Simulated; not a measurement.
# Neighbours in LaS, shell by shell

LaS (space group Fm3̄m, No. 225); a = 5.768 Å. This is the relaxed structure, by LDA.

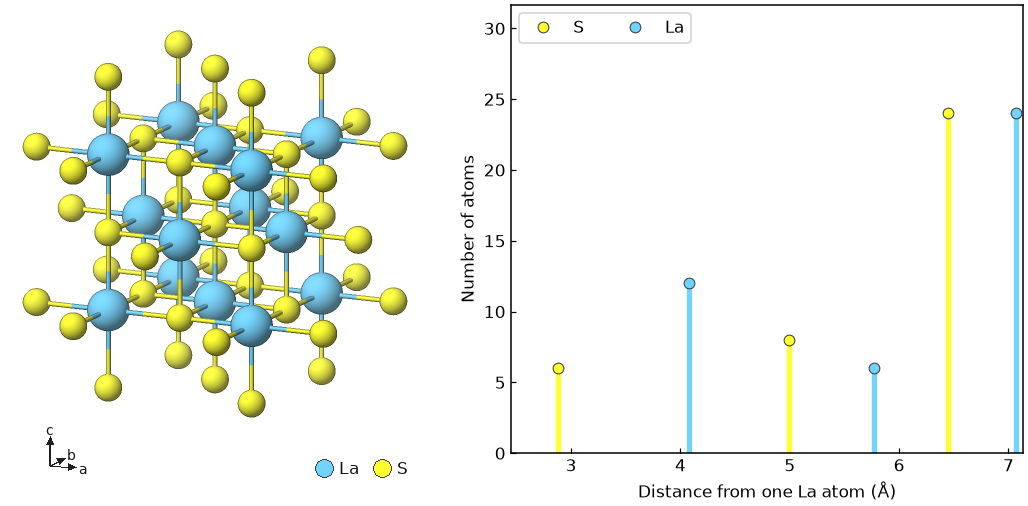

Counting outward from one La, the atoms come in shells: 6 S at 2.88 Å, 12 La at 4.08 Å, 8 S at 5.00 Å and 6 La at 5.77 Å. A pair distribution function has its peaks at these distances, each broadened by the atoms' motion. The nearest other La atoms lie 4.08 Å away, 1.41 times as far as the first shell.

| distance (Å) | element | atoms |
| --- | --- | --- |
| 2.884 | S | 6 |
| 4.079 | La | 12 |
| 4.995 | S | 8 |
| 5.768 | La | 6 |
| 6.449 | S | 24 |
| 7.064 | La | 24 |

The run (cell relaxation, LDA, spin-orbit, LaS, 2 atoms, k-mesh 10×10×10, cutoff 420 eV) took 14 s on 4 threads of Arm Neoverse V2, shared host.
